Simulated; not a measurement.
# EuCu2Sb2: parallel and opposed starts

Wanted: the moments of EuCu2Sb2 and the energy of each order that was tried.

Main program and level: unnamed code; PBEsol with U = 6 eV on Eu f; plane-wave spin-polarised DFT, collinear, default PAW files, self-consistent single point.

## Step 1: The structure

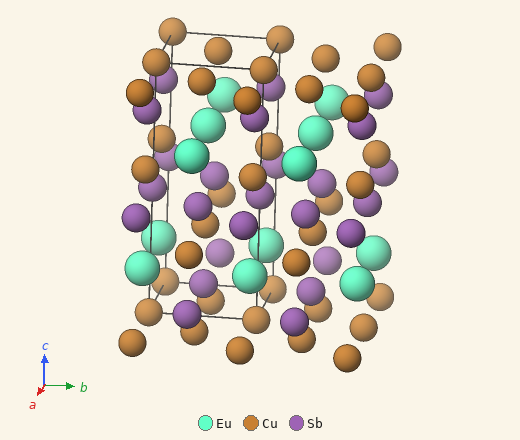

The starting structure, seen slightly off an axis (europium green, copper orange, antimony purple). 2×2×1 cells are drawn. Some periodic images of atoms are drawn too.

## Step 2: Run 1 (ferro ++)

A self-consistent run from these starting moments shows which magnetic state they lead to.

All moments start parallel, the simplest order.

Contents of input.yaml:

```yaml
crystal:
  lattice:
    - [4.4876, 0.0, 0.0]
    - [0.0, 4.4876, 0.0]
    - [0.0, 0.0, 10.7779]
  atoms:
    - { symbol: Eu, position: [0.5, 0.0, 0.23705797], spin: 7.0 }
    - { symbol: Eu, position: [0.0, 0.5, 0.76294203], spin: 7.0 }
    - { symbol: Cu, position: [0.0, 0.0, 0.0] }
    - { symbol: Cu, position: [0.5, 0.5, 0.0] }
    - { symbol: Cu, position: [0.5, 0.0, 0.63265517] }
    - { symbol: Cu, position: [0.0, 0.5, 0.36734483] }
    - { symbol: Sb, position: [0.0, 0.0, 0.5] }
    - { symbol: Sb, position: [0.5, 0.5, 0.5] }
    - { symbol: Sb, position: [0.5, 0.0, 0.87027921] }
    - { symbol: Sb, position: [0.0, 0.5, 0.12972079] }
magnetization:
  spin_polarized: true
kpoints:
  mp_grid: { grid: [8, 8, 4] }
hamiltonian:
  xc: pbesol
  hubbard:
    sites: [{ species: Eu, l: f, u_eff: 6.0 }]
    projectors: ortho-atomic
scf:
  occupations: { method: fermi_dirac, width: 0.15 }
  lower_state_search: "off"
checkpoint:
  write: ground.run
  compress: false
  write_wavefunctions: false
  write_every: 100000
```

Started as:

```
$ dft run input.yaml --threads 8 --pin off --max-ram 16384MiB --backend cpu --events-out ev --progress --plain --runs-dir out
```

Numbers of over 12 decimals in the logs are rounded to 6 here.

The program printed:

```text
band count auto-derived: 113, from the close of a first SCF at 111 (N_el = 170.0; filled up to band 85; 111 by the electrons, moments and atoms)
Engine: dft, x86_64-unknown-linux-gnu
Pseudopotentials: kind: paw
Pseudopotential: Eu, paw, valence charge 17, recommended cutoff 420 eV (normal), Eu.paw
Pseudopotential: Cu, paw, valence charge 19, recommended cutoff 420 eV (normal), Cu.paw
Pseudopotential: Sb, paw, valence charge 15, recommended cutoff 420 eV (normal), Sb.paw
Functional definition: PBEsol
  exchange = pbesol_x
  correlation = pbesol_c
Crystal: 10 atoms, lattice volume = 217.051 Å³
Basis set: ecut = 420 eV, 4269 PW (Γ)
Bands: 111, of which v1, the nominal top of the filled ones, is band 85 counted from 1 (84 counted from 0)
Symmetry: 16 space group operations
Space group: P4/nmm (ITA 129), of the structure as read, at distance tolerance 6.0e-5 Å
Magnetic group: BNS 129.411 (UNI 1071), of the structure as read, at distance tolerance 6.0e-5 Å
k-points: 45 of 256
Non-local potential: Eu, projectors of the file, l = 0: 3, l = 1: 2, l = 2: 2, l = 3: 3
Non-local potential: Cu, projectors of the file, l = 0: 3, l = 1: 2, l = 2: 3, l = 3: 1
Non-local potential: Sb, projectors of the file, l = 0: 2, l = 1: 2, l = 2: 2, l = 3: 2
PAW form: soft (Blöchl's): semilocal exchange-correlation on the pseudo side does not see the compensation charge
PAW frozen core: Eu, regenerated for the run's functional, and the local potential with it (the file was generated under x = pbe(κ = 0.804, μ = 0.219515), c = pbe(β = 0.066725))
PAW frozen core: Cu, regenerated for the run's functional, and the local potential with it (the file was generated under x = pbe(κ = 0.804, μ = 0.219515), c = pbe(β = 0.066725))
PAW frozen core: Sb, regenerated for the run's functional, and the local potential with it (the file was generated under x = pbe(κ = 0.804, μ = 0.219515), c = pbe(β = 0.066725))
PAW one-centre angular grid: Eu, 590 points (default); XC on 64 Gauss nodes
PAW one-centre angular grid: Cu, 590 points (default); XC on 64 Gauss nodes
PAW one-centre angular grid: Sb, 590 points (default); XC on 64 Gauss nodes
Initial density: superposition of atomic densities (chi_scale 0.1, normalization cell)
Starting moments: Σ|m| = 14 μB on 2 of 10 sites
Initial wavefunctions: pseudopotential atomic-orbital guess
Functional: x = pbesol(κ = 0.804, μ = 0.123457), c = pbesol(β = 0.046)
SCF iter   1: F=—  HF=-69324.532918 eV  |F-HF|=—  |Δ(HF+E_count)|=         —  Δρ=2.31e-1 (↑2.31e-1 ↓1.80e-1)  dr2=8.99e1  dr2_m=5.98e1  M=14.762 μB ∫|m|=15.918 μB  β_m=1.00  ethr=3.10e-3  ⟨swp⟩=6.2  Hψ=36340  notcnv=0
preconditioner: auto → Kerker (q_TF=auto, 2.619 Å⁻¹)  [metal: Δε(μ)=0.012 eV  Ē_g=8.874 eV  σ=0.150 eV  W_gap=0.02  n_scr=56 (ndim 8)  ℏωp=24.4 eV  f_vac=0.000  D(μ)=4.96/eV (n_scr^D=30)]
spin=Collinear: Kerker preconditioning applied to the charge; magnetization (m = ρ↑ − ρ↓) channel mixes plain (no charge-response kernel on spin).
SCF iter   2: F=—  HF=-69308.178355 eV  |F-HF|=—  |Δ(HF+E_count)|=    1.64e1  Δρ=5.85e-2 (↑5.85e-2 ↓3.61e-2)  dr2=8.36e0  dr2_m=1.25e0  M=14.101 μB ∫|m|=14.648 μB  β_m=1.00  ethr=3.10e-3  ⟨swp⟩=4.0  Hψ=29337  notcnv=0  defer=47
SCF iter   3: F=—  HF=-69310.547428 eV  |F-HF|=—  |Δ(HF+E_count)|=    2.37e0  Δρ=2.17e-2 (↑2.17e-2 ↓1.02e-2)  dr2=2.57e0  dr2_m=1.53e-1  M=14.058 μB ∫|m|=14.517 μB  β_m=1.00  ethr=3.10e-3  ⟨swp⟩=2.4  Hψ=20754  notcnv=0  defer=808
SCF iter   4: F=—  HF=-69314.868705 eV  |F-HF|=—  |Δ(HF+E_count)|=    4.32e0  Δρ=9.89e-3 (↑9.89e-3 ↓9.34e-3)  dr2=8.37e-1  dr2_m=1.43e-2  M=14.009 μB ∫|m|=14.397 μB  β_m=1.00  ethr=1.51e-3  ⟨swp⟩=3.0  Hψ=20005  notcnv=0  defer=730
SCF iter   5: F=—  HF=-69317.928952 eV  |F-HF|=—  |Δ(HF+E_count)|=    3.06e0  Δρ=6.95e-3 (↑6.95e-3 ↓6.53e-3)  dr2=3.75e-1  dr2_m=1.94e-3  M=14.013 μB ∫|m|=14.372 μB  β_m=0.30  ethr=4.93e-4  ⟨swp⟩=2.1  Hψ=16654  notcnv=0  defer=741
Mixer restart at iter 5: flushing history
spin-set hold released at iteration 5 (site moments contracting): the magnetisation degrees of freedom join the quasi-Newton model from the next iteration; the mixer history was flushed
SCF iter   6: F=—  HF=-69319.238160 eV  |F-HF|=—  |Δ(HF+E_count)|=    1.31e0  Δρ=3.11e-3 (↑2.87e-3 ↓3.11e-3)  dr2=1.74e-1  dr2_m=3.39e-3  M=14.015 μB ∫|m|=14.367 μB  β_m=0.63  ethr=2.20e-4  ⟨swp⟩=2.0  Hψ=17476  notcnv=0  defer=745
SCF iter   7: F=—  HF=-69320.642016 eV  |F-HF|=—  |Δ(HF+E_count)|=    1.40e0  Δρ=1.42e-2 (↑1.42e-2 ↓1.33e-2)  dr2=9.96e-1  dr2_m=1.23e-2  M=13.988 μB ∫|m|=14.315 μB  β_m=0.45  ethr=1.03e-4  ⟨swp⟩=2.5  Hψ=18627  notcnv=0  defer=745
SCF iter   8: F=—  HF=-69320.426206 eV  |F-HF|=—  |Δ(HF+E_count)|=   2.16e-1  Δρ=2.20e-3 (↑2.20e-3 ↓1.33e-3)  dr2=3.32e-2  dr2_m=4.99e-3  M=14.005 μB ∫|m|=14.335 μB  β_m=0.68  ethr=1.03e-4  ⟨swp⟩=2.0  Hψ=20706  notcnv=0  defer=799
SCF iter   9: F=—  HF=-69320.426936 eV  |F-HF|=—  |Δ(HF+E_count)|=   7.31e-4  Δρ=6.02e-4 (↑6.02e-4 ↓5.63e-4)  dr2=1.25e-2  dr2_m=3.28e-5  M=14.010 μB ∫|m|=14.341 μB  β_m=0.62  ethr=1.95e-5  ⟨swp⟩=2.0  Hψ=10767  notcnv=0  defer=799
[...]
SCF iter  12: F=—  HF=-69320.425261 eV  |F-HF|=—  |Δ(HF+E_count)|=   3.38e-4  Δρ=3.99e-4 (↑3.99e-4 ↓3.55e-4)  dr2=2.09e-3  dr2_m=2.29e-5  M=14.007 μB ∫|m|=14.339 μB  β_m=0.49  ethr=1.55e-6  ⟨swp⟩=2.0  Hψ=16624  notcnv=0  defer=799
SCF iter  13: F=—  HF=-69320.425118 eV  |F-HF|=—  |Δ(HF+E_count)|=   1.43e-4  Δρ=2.36e-4 (↑2.36e-4 ↓2.18e-4)  dr2=7.95e-4  dr2_m=5.04e-6  M=14.007 μB ∫|m|=14.339 μB  β_m=0.63  ethr=1.23e-6  ⟨swp⟩=1.0  Hψ=9265  notcnv=0  defer=798
SCF iter  14: F=—  HF=-69320.425043 eV  |F-HF|=—  |Δ(HF+E_count)|=   7.58e-5  Δρ=5.78e-5 (↑5.78e-5 ↓4.77e-5)  dr2=5.20e-5  dr2_m=8.86e-7  M=14.007 μB ∫|m|=14.339 μB  β_m=0.64  ethr=4.67e-7  ⟨swp⟩=2.0  Hψ=10838  notcnv=0  defer=798
SCF iter  15: F=—  HF=-69320.424877 eV  |F-HF|=—  |Δ(HF+E_count)|=   1.66e-4  Δρ=1.26e-5 (↑1.26e-5 ↓1.11e-5)  dr2=1.87e-6  dr2_m=8.00e-9  M=14.007 μB ∫|m|=14.339 μB  β_m=0.82  ethr=3.06e-8  ⟨swp⟩=1.9  Hψ=13074  notcnv=0  defer=798
SCF iter  16: F=—  HF=-69320.424877 eV  |F-HF|=—  |Δ(HF+E_count)|=   3.12e-7  Δρ=8.75e-6 (↑8.75e-6 ↓8.18e-6)  dr2=5.14e-7  dr2_m=6.61e-9  M=14.007 μB ∫|m|=14.339 μB  β_m=0.84  ethr=1.10e-9  ⟨swp⟩=2.0  Hψ=13321  notcnv=0  defer=798
SCF iter  17: F=-69320.424877 eV  HF=-69320.424877 eV  |F-HF|=1.01e-7  |Δ(HF+E_count)|=   5.69e-8  Δρ=2.88e-6 (↑2.85e-6 ↓2.88e-6)  dr2=6.70e-8  dr2_m=5.07e-10  M=14.007 μB ∫|m|=14.339 μB  ethr=5.88e-11  ⟨swp⟩=11.4  Hψ=48623  notcnv=0
SCF 1, on 111 bands, converged in 17 iterations: F = -69320.424877 eV; the run's SCF on all bands comes behind
  greatest PAW one-centre occupation: 1.000 electrons in one spin orbital (limit 2), on the Cu atom at site 3 (counted from 0), in its partial waves of l = 0
The result of the SCF on 111 bands, without forces or a stress, told ahead of the SCF on all bands, whose result is the run's:
SCF converged after 17 iterations
Magnetization: 14.0070 μB (92.0035 up, 77.9965 down)
Absolute magnetization: 14.3450 μB (∫|ρ↑−ρ↓|, with the PAW one-centre terms)
Spin contamination: 0.2175 ħ² per cell (⟨S²⟩ above its minimum at these occupations)
Per-site moments (μB) at R_I (Å): [(6.945602, 1.393226), (6.945602, 1.393226), (-0.016207, 1.090544), (-0.016207, 1.090544), (-0.00803855, 1.056449), (-0.00803855, 1.056449), (-0.010776, 1.097499), (-0.010776, 1.097499), (-0.020471, 1.056449), (-0.020471, 1.056449)]
Free energy (F): -69320.424877 eV
Harris-Foulkes:  -69320.424877 eV  (|F-HF|=1.01e-7)
Internal energy: -69320.222318 eV  (E = F + TS)
E sigma→0 (E₀):  -69320.323598 eV
Entropy (-TS):   -0.202559 eV (-20.256 meV/atom)
Fermi energy:    12.964872 eV
--- Per-component energies (eV) ---
  E_band       = -2207.114916
  E_kinetic    = 2736.877008
  E_local      = -30111.332944  (includes V_loc(G=0)·N_el)
  E_nonlocal   = 4011.268919
  E_hartree    = 13359.329132
  E_xc         = -1256.989429
  E_vxc        = -1251.994924  (∫ρ·V_xc dr)
  E_hubbard    = 0.325221  (on-site DFT+U / exact-exchange correction)
  E_vhub       = -41.130328  (the Hubbard potential's part of the band-sum identity)
  E_paw        = -37107.135814  (= ΣΔE_a)
  E_vpaw       = -4269.491582  (= ΣTr[D̂ρ^β])
  E_aug_tail   = 0.001047  (compensation charges beyond the density's cutoff)
  E_ewald      = -20955.891358
  E_core_change = 3.325899  (= ΣΔE_core)
  E_smearing   = -0.202559  (= −TS)
  E_closure    = 0.000000  (closes the sum)
  Σ components = -69320.424877   (vs F -69320.424877, Δ=0.00e0)
--- Band table (eV; the first three rows and the last of 90) ---
  k-point 0 ↑: bands = [... 81 lower, 10.9975, 10.9975, 11.0035, 11.0126, 11.0238, 11.2845, 11.2845, 12.8411, ... 22 higher]
  k-point 1 ↑: bands = [... 81 lower, 11.0126, 11.0237, 11.0339, 11.0619, 11.0619, 11.2713, 11.2713, 12.3687, ... 22 higher]
  k-point 2 ↑: bands = [... 81 lower, 11.0128, 11.0237, 11.1088, 11.1088, 11.1962, 11.2544, 11.2544, 11.7370, ... 22 higher]
  k-point 44 ↓: bands = [... 81 lower, 15.9704, 16.9204, 16.9204, 17.4844, 17.4844, 17.7594, 17.7594, 17.9883, ... 22 higher]
Bands: 113, of which v1, the nominal top of the filled ones, is band 85 counted from 1 (84 counted from 0)
Initial density: handed on by an earlier stage of this run
Starting moments: Σ|m| = 14 μB on 2 of 10 sites; this step starts from the density that it was given
iter 1 solved again at ethr=1.93e-7 eV; its pass at ethr=3.10e-3 eV (dr2=3.28e-4 eV) is discarded
SCF iter   1: F=—  HF=-69320.425044 eV  |F-HF|=—  |Δ(HF+E_count)|=         —  Δρ=2.89e-6 (↑2.89e-6 ↓2.84e-6)  dr2=6.93e-8  dr2_m=6.62e-10  M=14.007 μB ∫|m|=14.339 μB  β_m=0.30  ethr=1.93e-7  ⟨swp⟩=3.6  Hψ=70980  notcnv=0
eigensolver tolerance schedule: the retry pair's looser diagonalisation over-reported the residual by 4738.22 of it (diagonalisation noise at 0.42 of the residual, at the tolerance the schedule requests for it); recorded, not acted on — ethr = c·dr2/N_el stays at c = 1.0e-1
preconditioner: auto → Kerker (q_TF=auto, 2.619 Å⁻¹)  [metal: Δε(μ)=0.004 eV  Ē_g=10.560 eV  σ=0.150 eV  W_gap=0.01  n_scr=56 (ndim 8)  ℏωp=24.4 eV  f_vac=0.000  D(μ)=2.74/eV (n_scr^D=8)]
spin=Collinear: Kerker preconditioning applied to the charge; magnetization (m = ρ↑ − ρ↓) channel mixes plain (no charge-response kernel on spin).
SCF iter   2: F=—  HF=-69320.424877 eV  |F-HF|=—  |Δ(HF+E_count)|=   1.67e-4  Δρ=2.54e-6 (↑2.54e-6 ↓2.47e-6)  dr2=3.24e-8  dr2_m=6.26e-11  M=14.007 μB ∫|m|=14.339 μB  β_m=0.29  ethr=4.08e-11  ⟨swp⟩=9.2  Hψ=48237  notcnv=0
SCF iter   3: F=-69320.424877 eV  HF=-69320.424877 eV  |F-HF|=2.04e-9  |Δ(HF+E_count)|=   1.16e-9  Δρ=1.25e-6 (↑1.25e-6 ↓1.25e-6)  dr2=1.23e-8  dr2_m=4.15e-11  M=14.007 μB ∫|m|=14.339 μB  ethr=1.90e-11  ⟨swp⟩=1.5  Hψ=24166  notcnv=0
SCF 2 converged in 3 iterations: F = -69320.424877 eV  dr2 = 1.23e-8
SCF converged after 20 iterations (17 of them on 111 bands)
Magnetization: 14.0070 μB (92.0035 up, 77.9965 down)
Absolute magnetization: 14.3449 μB (∫|ρ↑−ρ↓|, with the PAW one-centre terms)
Spin contamination: 0.2175 ħ² per cell (⟨S²⟩ above its minimum at these occupations)
Per-site moments (μB) at R_I (Å): [(6.945599, 1.393226), (6.945599, 1.393226), (-0.016207, 1.090544), (-0.016207, 1.090544), (-0.00803824, 1.056449), (-0.00803824, 1.056449), (-0.010776, 1.097499), (-0.010776, 1.097499), (-0.020471, 1.056449), (-0.020471, 1.056449)]
Free energy (F): -69320.424877 eV
Harris-Foulkes:  -69320.424877 eV  (|F-HF|=2.04e-9)
Internal energy: -69320.222319 eV  (E = F + TS)
E sigma→0 (E₀):  -69320.323598 eV
Entropy (-TS):   -0.202558 eV (-20.256 meV/atom)
Fermi energy:    12.964842 eV
--- Per-component energies (eV) ---
  E_band       = -2207.123534
  E_kinetic    = 2736.876151
  E_local      = -30111.378584  (includes V_loc(G=0)·N_el)
  E_nonlocal   = 4011.275544
  E_hartree    = 13359.369062
  E_xc         = -1256.988233
  E_vxc        = -1251.993360  (∫ρ·V_xc dr)
  E_hubbard    = 0.325231  (on-site DFT+U / exact-exchange correction)
  E_vhub       = -41.130338  (the Hubbard potential's part of the band-sum identity)
  E_paw        = -37107.137078  (= ΣΔE_a)
  E_vpaw       = -4269.499997  (= ΣTr[D̂ρ^β])
  E_aug_tail   = 0.001047  (compensation charges beyond the density's cutoff)
  E_ewald      = -20955.891358
  E_core_change = 3.325899  (= ΣΔE_core)
  E_smearing   = -0.202558  (= −TS)
  E_closure    = -0.000000  (closes the sum)
  Σ components = -69320.424877   (vs F -69320.424877, Δ=0.00e0)
--- Band table (eV; the first three rows and the last of 90) ---
  k-point 0 ↑: bands = [... 81 lower, 10.9975, 10.9975, 11.0035, 11.0126, 11.0239, 11.2846, 11.2846, 12.8410, ... 24 higher]
  k-point 1 ↑: bands = [... 81 lower, 11.0127, 11.0238, 11.0339, 11.0619, 11.0619, 11.2713, 11.2713, 12.3686, ... 24 higher]
  k-point 2 ↑: bands = [... 81 lower, 11.0128, 11.0237, 11.1088, 11.1088, 11.1962, 11.2544, 11.2544, 11.7370, ... 24 higher]
  k-point 44 ↓: bands = [... 81 lower, 15.9703, 16.9204, 16.9204, 17.4844, 17.4844, 17.7594, 17.7594, 17.9883, ... 24 higher]
Occupation matrices written to <dir>
```

Run time: 47 s. Hardware: 8 threads of Intel Xeon Platinum 8559C (Emerald Rapids), shared host; peak memory 2.6 GiB.

Site moment by atom:

```
atom  site moment (μB)
 Eu1              6.95
 Eu2              6.95
 Cu3             -0.02
 Cu4             -0.02
 Cu5             -0.01
 Cu6             -0.01
 Sb7             -0.01
 Sb8             -0.01
 Sb9             -0.02
Sb10             -0.02
```

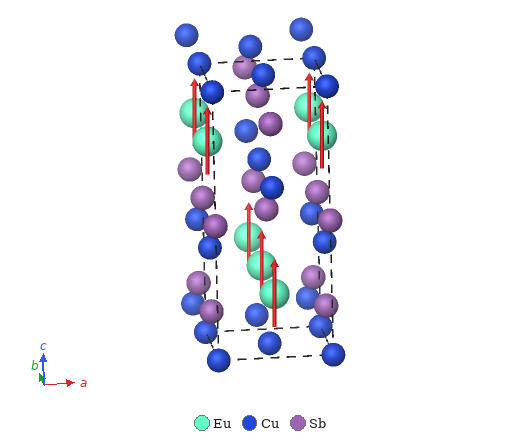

Site moment as arrows, the longest 6.95 μB. Up and down stand for the sign. Arrows give size and sign along the axis of quantisation, drawn up and down the page. 1×2×1 cells are drawn. Some periodic images of atoms are drawn too.

The run ends ferromagnetic, with moments up to 6.95 μB.

(Part 1 of 2 ends here.)

[Logs and program files are shortened in this print: banners, set-up blocks, solver, clock and traceback lines can be left out without a mark of their own.]

[Logs are printed without paths, hosts, clocks, repeated set-up lines and the standing remarks that a program may print on its own settings, such as how far it seeks lower states.]

[Hosts, paths, dates, database ids (printed as entryN), source tags and the programs' standing remarks are cut or masked in the printed files.]

[Where a cell is said to come from a database of computed structures, the database is the Materials Project.]
